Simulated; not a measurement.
C3H12ClN3Zr: molecular dynamics (part 1 of 2)

The run: molecular dynamics of C3H12ClN3Zr. Method and program: UKS PBE/def2-SVP.

The geometry comes from this level: PBE0-D4/def2-TZVP. Figures and captions count atoms from 1; the log counts them from 0 in places.

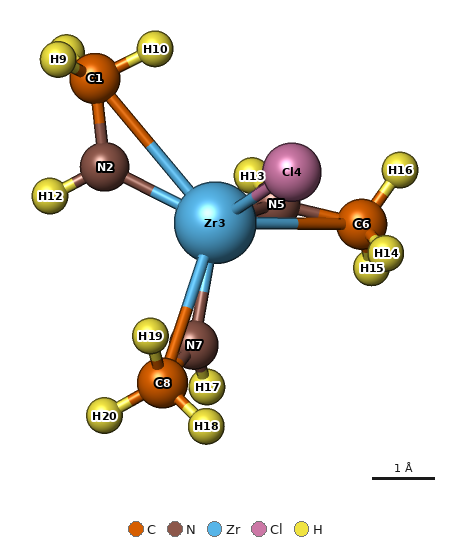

Fig. 1: The starting structure (ball-and-stick view, seen at a tilt; atoms are numbered from 1 in the order of the input). Sticks mark near contacts. Bond lengths as drawn: Cl–Zr 2.41 Å, C–H 1.10 Å, C–N 1.45 Å, C–Zr 3.06 Å, H–N 1.01 Å and N–Zr 2.02 Å.

### Input
```yaml
crystal:
  periodic: [false, false, false]
  atoms:
    - {symbol: C, position_ang: [1.934320, 0.450198, -2.309233]}
    - {symbol: N, position_ang: [1.641044, -0.119505, -1.009047]}
    - {symbol: Zr, position_ang: [-0.214693, -0.093423, -0.201574]}
    - {symbol: Cl, position_ang: [-1.881855, -0.825678, -1.775486]}
    - {symbol: N, position_ang: [-0.560918, 1.796785, 0.433972]}
    - {symbol: C, position_ang: [-1.865362, 2.239764, 0.884761]}
    - {symbol: N, position_ang: [-0.163744, -1.273158, 1.442210]}
    - {symbol: C, position_ang: [-0.135295, -2.720050, 1.360436]}
    - {symbol: H, position_ang: [2.264084, -0.303279, -3.034145]}
    - {symbol: H, position_ang: [1.035174, 0.915066, -2.729712]}
    - {symbol: H, position_ang: [2.701597, 1.232273, -2.258214]}
    - {symbol: H, position_ang: [2.447154, -0.576032, -0.605014]}
    - {symbol: H, position_ang: [0.110108, 2.552342, 0.415006]}
    - {symbol: H, position_ang: [-2.573768, 1.403347, 0.873202]}
    - {symbol: H, position_ang: [-1.843241, 2.622549, 1.912387]}
    - {symbol: H, position_ang: [-2.291363, 3.018183, 0.240740]}
    - {symbol: H, position_ang: [-0.222870, -0.948588, 2.397570]}
    - {symbol: H, position_ang: [-1.028452, -3.183918, 1.795446]}
    - {symbol: H, position_ang: [-0.097486, -3.038801, 0.312390]}
    - {symbol: H, position_ang: [0.745536, -3.148073, 1.854296]}
basis:
  gaussian: {orbitals: def2-SVP}
magnetization: {spin_polarized: true, initial_magnetization: 0}
hamiltonian: {xc: {name: PBE}}
md: {timestep: 2 fs, n_steps: 50, ensemble: nvt_langevin, temperature: 500, initial_velocities: maxwell_boltzmann, friction: 0.01, seed: 399}
```

Command:
```bash
dft run in.yaml --threads 5 --pin off --events-out ev --progress --plain --max-ram 66560MiB --backend cuda --devices 0, --max-vram 37GiB
```

### The program's output
```
Functional definition: PBE
  name "PBE"
  cite "Perdew, Burke & Ernzerhof, Phys. Rev. Lett. 77, 3865 (1996) doi:10.1103/PhysRevLett.77.3865"
  parent pbe
  parameter kappa = 0.804
  parameter beta = 0.06672455060314922
  exchange = pbe_x(kappa = kappa, mu = beta*pi^2/3)
  correlation = pbe_c(beta = beta)
2159 factors; their error is unknown
mean field evaluation 1: about -21532.0337 eV, gradient 7.9e1 eV
mean field evaluation 2: about -21340.0766 eV, gradient 2.0e2 eV
mean field evaluation 4: about -21558.1401 eV, gradient 2.0e1 eV
mean field evaluation 8: about -21560.3543 eV, gradient 1.9e-1 eV
mean field evaluation 16: about -21560.2564 eV, gradient 3.0e-3 eV
mean field -21560.25639292 eV, -792.3248083733 hartree, gradient 3.1e-5 eV, S^2 0.000000; 0 other end points of the search recorded, 0 dependent functions left out
the calculation of the forces begins
reference -21560.25649254 eV, -792.3248120341 hartree; 40, 40 occupied and 153, 153 virtual orbitals, 2159 factors
md step     0: t =     0.00 fs  T =   475.0 K  F+E_penalty+E_count = -21560.25639292 eV  E_kin = 1.227970 eV  (34 SCF iters)
these checks for a lower state are left out or cut short: starts, cluster_reference, orbital_swaps, neighbouring_geometries, increment
2159 factors; their error is unknown
mean field -21559.82961957 eV, -792.3091247416 hartree, gradient 1.6e-5 eV, S^2 0.000000; 0 other end points of the search recorded, 0 dependent functions left out
the calculation of the forces begins
reference -21559.82971891 eV, -792.3091283925 hartree; 40, 40 occupied and 153, 153 virtual orbitals, 2159 factors
md step     1: t =     2.00 fs  T =   322.9 K  F+E_penalty+E_count = -21559.82961957 eV  E_kin = 0.834875 eV  (34 SCF iters)
[... from here on the SCF iterations and repeated set-up lines of each step are left out, up to the last step ...]
md step     2: t =     4.00 fs  T =   272.8 K  F+E_penalty+E_count = -21559.73919601 eV  E_kin = 0.705270 eV  (34 SCF iters)
md step     3: t =     6.00 fs  T =   208.2 K  F+E_penalty+E_count = -21559.58283780 eV  E_kin = 0.538343 eV  (34 SCF iters)
md step     4: t =     8.00 fs  T =   261.7 K  F+E_penalty+E_count = -21559.63486907 eV  E_kin = 0.676664 eV  (34 SCF iters)
md step     5: t =    10.00 fs  T =   328.8 K  F+E_penalty+E_count = -21559.78111267 eV  E_kin = 0.850015 eV  (35 SCF iters)
md step     6: t =    12.00 fs  T =   374.3 K  F+E_penalty+E_count = -21559.90672425 eV  E_kin = 0.967603 eV  (34 SCF iters)
md step     7: t =    14.00 fs  T =   314.3 K  F+E_penalty+E_count = -21559.68374573 eV  E_kin = 0.812599 eV  (35 SCF iters)
md step     8: t =    16.00 fs  T =   278.4 K  F+E_penalty+E_count = -21559.62767935 eV  E_kin = 0.719795 eV  (35 SCF iters)
md step     9: t =    18.00 fs  T =   276.2 K  F+E_penalty+E_count = -21559.62700265 eV  E_kin = 0.714069 eV  (35 SCF iters)
md step    10: t =    20.00 fs  T =   265.6 K  F+E_penalty+E_count = -21559.61341274 eV  E_kin = 0.686521 eV  (34 SCF iters)
md step    11: t =    22.00 fs  T =   309.0 K  F+E_penalty+E_count = -21559.75698164 eV  E_kin = 0.798948 eV  (35 SCF iters)
md step    12: t =    24.00 fs  T =   248.4 K  F+E_penalty+E_count = -21559.51348092 eV  E_kin = 0.642230 eV  (35 SCF iters)
md step    13: t =    26.00 fs  T =   218.4 K  F+E_penalty+E_count = -21559.47739152 eV  E_kin = 0.564714 eV  (34 SCF iters)
md step    14: t =    28.00 fs  T =   209.6 K  F+E_penalty+E_count = -21559.38117458 eV  E_kin = 0.541765 eV  (35 SCF iters)
md step    15: t =    30.00 fs  T =   282.3 K  F+E_penalty+E_count = -21559.63897492 eV  E_kin = 0.729764 eV  (34 SCF iters)
md step    16: t =    32.00 fs  T =   306.3 K  F+E_penalty+E_count = -21559.73388748 eV  E_kin = 0.791814 eV  (34 SCF iters)
md step    17: t =    34.00 fs  T =   332.5 K  F+E_penalty+E_count = -21559.80695128 eV  E_kin = 0.859510 eV  (34 SCF iters)
md step    18: t =    36.00 fs  T =   294.5 K  F+E_penalty+E_count = -21559.68347615 eV  E_kin = 0.761400 eV  (34 SCF iters)
md step    19: t =    38.00 fs  T =   219.0 K  F+E_penalty+E_count = -21559.43745115 eV  E_kin = 0.566075 eV  (38 SCF iters)
md step    20: t =    40.00 fs  T =   201.9 K  F+E_penalty+E_count = -21559.36352348 eV  E_kin = 0.521931 eV  (34 SCF iters)
md step    21: t =    42.00 fs  T =   219.6 K  F+E_penalty+E_count = -21559.44132724 eV  E_kin = 0.567724 eV  (34 SCF iters)
md step    22: t =    44.00 fs  T =   305.0 K  F+E_penalty+E_count = -21559.59197933 eV  E_kin = 0.788447 eV  (34 SCF iters)
md step    23: t =    46.00 fs  T =   334.6 K  F+E_penalty+E_count = -21559.66594289 eV  E_kin = 0.865084 eV  (34 SCF iters)
md step    24: t =    48.00 fs  T =   355.6 K  F+E_penalty+E_count = -21559.65903136 eV  E_kin = 0.919231 eV  (34 SCF iters)
md step    25: t =    50.00 fs  T =   285.7 K  F+E_penalty+E_count = -21559.42359940 eV  E_kin = 0.738509 eV  (34 SCF iters)
md step    26: t =    52.00 fs  T =   322.2 K  F+E_penalty+E_count = -21559.45173355 eV  E_kin = 0.832908 eV  (34 SCF iters)
md step    27: t =    54.00 fs  T =   317.6 K  F+E_penalty+E_count = -21559.38818286 eV  E_kin = 0.821018 eV  (34 SCF iters)
md step    28: t =    56.00 fs  T =   366.5 K  F+E_penalty+E_count = -21559.47557103 eV  E_kin = 0.947575 eV  (34 SCF iters)
md step    29: t =    58.00 fs  T =   413.5 K  F+E_penalty+E_count = -21559.52465994 eV  E_kin = 1.069042 eV  (34 SCF iters)
md step    30: t =    60.00 fs  T =   357.0 K  F+E_penalty+E_count = -21559.33946522 eV  E_kin = 0.923036 eV  (34 SCF iters)
md step    31: t =    62.00 fs  T =   374.8 K  F+E_penalty+E_count = -21559.41307416 eV  E_kin = 0.968900 eV  (35 SCF iters)
md step    32: t =    64.00 fs  T =   403.0 K  F+E_penalty+E_count = -21559.50016895 eV  E_kin = 1.041736 eV  (34 SCF iters)
md step    33: t =    66.00 fs  T =   386.6 K  F+E_penalty+E_count = -21559.44135827 eV  E_kin = 0.999532 eV  (35 SCF iters)
md step    34: t =    68.00 fs  T =   427.1 K  F+E_penalty+E_count = -21559.59021888 eV  E_kin = 1.104138 eV  (35 SCF iters)
md step    35: t =    70.00 fs  T =   351.6 K  F+E_penalty+E_count = -21559.44267365 eV  E_kin = 0.908870 eV  (35 SCF iters)
md step    36: t =    72.00 fs  T =   303.9 K  F+E_penalty+E_count = -21559.17037653 eV  E_kin = 0.785715 eV  (35 SCF iters)
md step    37: t =    74.00 fs  T =   313.5 K  F+E_penalty+E_count = -21559.24868315 eV  E_kin = 0.810351 eV  (34 SCF iters)
md step    38: t =    76.00 fs  T =   276.3 K  F+E_penalty+E_count = -21559.12436982 eV  E_kin = 0.714370 eV  (35 SCF iters)
md step    39: t =    78.00 fs  T =   300.3 K  F+E_penalty+E_count = -21559.24646887 eV  E_kin = 0.776418 eV  (35 SCF iters)
md step    40: t =    80.00 fs  T =   382.7 K  F+E_penalty+E_count = -21559.55308251 eV  E_kin = 0.989285 eV  (34 SCF iters)
md step    41: t =    82.00 fs  T =   381.3 K  F+E_penalty+E_count = -21559.55452588 eV  E_kin = 0.985677 eV  (34 SCF iters)
md step    42: t =    84.00 fs  T =   371.3 K  F+E_penalty+E_count = -21559.59907521 eV  E_kin = 0.959974 eV  (38 SCF iters)
md step    43: t =    86.00 fs  T =   290.6 K  F+E_penalty+E_count = -21559.34492086 eV  E_kin = 0.751344 eV  (34 SCF iters)
md step    44: t =    88.00 fs  T =   256.7 K  F+E_penalty+E_count = -21559.18497548 eV  E_kin = 0.663547 eV  (34 SCF iters)
md step    45: t =    90.00 fs  T =   290.4 K  F+E_penalty+E_count = -21559.22790261 eV  E_kin = 0.750793 eV  (34 SCF iters)
md step    46: t =    92.00 fs  T =   351.2 K  F+E_penalty+E_count = -21559.45444476 eV  E_kin = 0.907911 eV  (34 SCF iters)
md step    47: t =    94.00 fs  T =   355.1 K  F+E_penalty+E_count = -21559.44397221 eV  E_kin = 0.918106 eV  (34 SCF iters)
md step    48: t =    96.00 fs  T =   350.7 K  F+E_penalty+E_count = -21559.43967891 eV  E_kin = 0.906520 eV  (34 SCF iters)
md step    49: t =    98.00 fs  T =   333.0 K  F+E_penalty+E_count = -21559.42669349 eV  E_kin = 0.860794 eV  (34 SCF iters)
these checks for a lower state are left out or cut short: starts, cluster_reference, orbital_swaps, neighbouring_geometries, increment
2159 factors; their error is unknown
mean field evaluation 416: about -21559.3751 eV, gradient 2.8e-1 eV
mean field -21559.37550233 eV, -792.2924362410 hartree, gradient 8.6e-6 eV, S^2 0.000000; 0 other end points of the search recorded, 0 dependent functions left out
the calculation of the forces begins
reference -21559.37559970 eV, -792.2924398193 hartree; 40, 40 occupied and 153, 153 virtual orbitals, 2159 factors
2159 factors; their error is unknown
mean field -21559.37550233 eV, -792.2924362410 hartree, gradient 1.9e-5 eV, S^2 0.000000; 1 other end points of the search recorded, 0 dependent functions left out
the calculation of the forces begins
reference -21559.37559970 eV, -792.2924398193 hartree; 40, 40 occupied and 153, 153 virtual orbitals, 2159 factors
md step    50: t =   100.00 fs  T =   346.4 K  F+E_penalty+E_count = -21559.37550233 eV  E_kin = 0.895426 eV  (39 SCF iters)
```

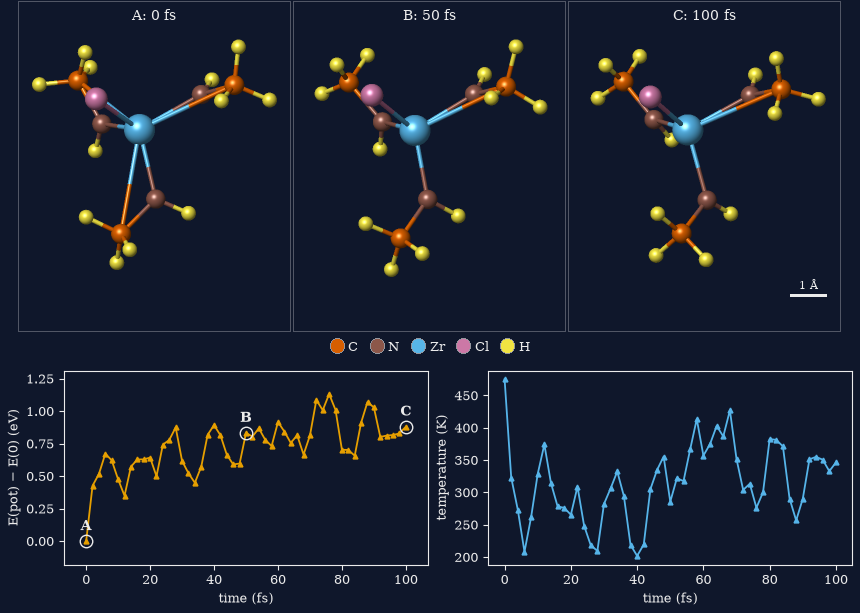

Fig. 2: Frames of the molecular dynamics (ball-and-stick, seen at a tilt) above the curves, on which the letters mark them. The trajectory kept here has 51 frames over 100 fs. The temperature starts at 475 K, ranges from 202 to 475 K and averages 343 K over the second half. The potential energy ends 0.881 eV above its first value. After an unweighted best fit of the last frame on the first, the root-mean-square displacement is 0.54 Å, and H19 has moved furthest (1.06 Å).

```
Total energy: -21559.37559970 eV, -792.2924398193 hartree
Atom 0 at     2.107338     0.650880    -2.452875 Å, force     1.060855    -1.189756     1.938773 eV/Å
Atom 1 at     1.591591     0.107369    -1.141244 Å, force     1.712062     1.605583    -1.134349 eV/Å
Atom 2 at    -0.152696    -0.166779    -0.248968 Å, force    -1.659572    -0.735386     0.366536 eV/Å
Atom 3 at    -1.988879    -0.738216    -1.702468 Å, force    -0.016137    -0.110588    -0.099300 eV/Å
Atom 4 at    -0.621324     1.622053     0.568518 Å, force    -0.244169    -0.800131    -0.143419 eV/Å
Atom 5 at    -1.943266     1.843205     1.127726 Å, force     1.614787    -0.771607     1.719409 eV/Å
Atom 6 at     0.111530    -1.396192     1.377748 Å, force    -0.985079     0.161220    -2.042955 eV/Å
Atom 7 at    -0.234643    -2.783767     1.355530 Å, force     0.243185    -0.997019     0.342204 eV/Å
Atom 8 at     3.064060     0.143957    -2.724515 Å, force    -0.347925    -0.556686    -0.246719 eV/Å
Atom 9 at     1.324953     0.428718    -3.153119 Å, force    -0.524888     0.076140    -1.160993 eV/Å
Atom 10 at     2.482397     1.689815    -2.503347 Å, force    -0.766879     0.598339     0.428031 eV/Å
Atom 11 at     2.279789     0.199245    -0.371827 Å, force     0.283545    -0.145196    -0.294918 eV/Å
Atom 12 at    -0.039716     2.421005     0.352505 Å, force    -0.093630     0.852594     0.146921 eV/Å
Atom 13 at    -2.507176     0.941512     1.375718 Å, force     0.401458    -1.383229     0.127650 eV/Å
Atom 14 at    -1.896208     2.301131     2.135921 Å, force    -0.166373     0.701769    -0.118811 eV/Å
Atom 15 at    -2.667873     2.223701     0.479487 Å, force    -1.389335     2.006473    -1.610909 eV/Å
Atom 16 at     0.621501    -1.105085     2.158984 Å, force     1.129675     0.562171     2.048201 eV/Å
Atom 17 at    -0.710775    -3.143718     2.339365 Å, force     0.106699     0.197034    -1.049555 eV/Å
Atom 18 at    -0.887820    -2.989734     0.464138 Å, force    -0.152342    -0.061915     0.556304 eV/Å
Atom 19 at     0.663249    -3.441779     1.172541 Å, force    -0.205937    -0.009811     0.227900 eV/Å
Dipole moment:     0.596854     0.301849     0.306252 e Å
```

### Trajectory as extended XYZ (Å, eV, eV/Å), 11 of the 51 frames kept, from step=0 to step=50
```
20
Properties=species:S:1:pos:R:3:forces:R:3 step=0 time_fs=0.0 energy=-21560.25639 temperature=475.0
C     1.9343    0.4502   -2.3092   -0.0630  -0.1740   0.3827
N     1.6410   -0.1195   -1.0090   -0.2756   0.2141  -0.1094
Zr   -0.2147   -0.0934   -0.2016   -0.2002  -0.0875  -0.1887
Cl   -1.8819   -0.8257   -1.7755   -0.1758  -0.0770  -0.1652
N    -0.5609    1.7968    0.4340   -0.2163  -0.2893   0.0598
C    -1.8654    2.2398    0.8848    0.3882  -0.1038  -0.1283
N    -0.1637   -1.2732    1.4422    0.0799  -0.1036  -0.3395
C    -0.1353   -2.7201    1.3604   -0.0103   0.4203   0.0515
H     2.2641   -0.3033   -3.0341    0.1957  -0.3675  -0.4357
H     1.0352    0.9151   -2.7297   -0.4323   0.2500  -0.2374
H     2.7016    1.2323   -2.2582    0.4139   0.4240  -0.0389
H     2.4472   -0.5760   -0.6050    0.5594  -0.3251   0.2847
H     0.1101    2.5523    0.4150    0.4707   0.5250  -0.0197
H    -2.5738    1.4033    0.8732   -0.3776  -0.4003   0.0127
H    -1.8432    2.6225    1.9124   -0.0522   0.2244   0.5459
H    -2.2914    3.0182    0.2407   -0.2765   0.4336  -0.3092
H    -0.2229   -0.9486    2.3976   -0.0450   0.2309   0.6633
H    -1.0285   -3.1839    1.7954   -0.4598  -0.3077   0.2324
H    -0.0975   -3.0388    0.3124    0.0274  -0.1940  -0.5169
H     0.7455   -3.1481    1.8543    0.4492  -0.2926   0.2559
```

The run behind this (20 atoms in its input) needed 3.3 min of wall time on one NVIDIA H100 GPU, with 5 threads of AMD EPYC 7R13. The host and GPU were shared, so the time is rough. The program was a development build.
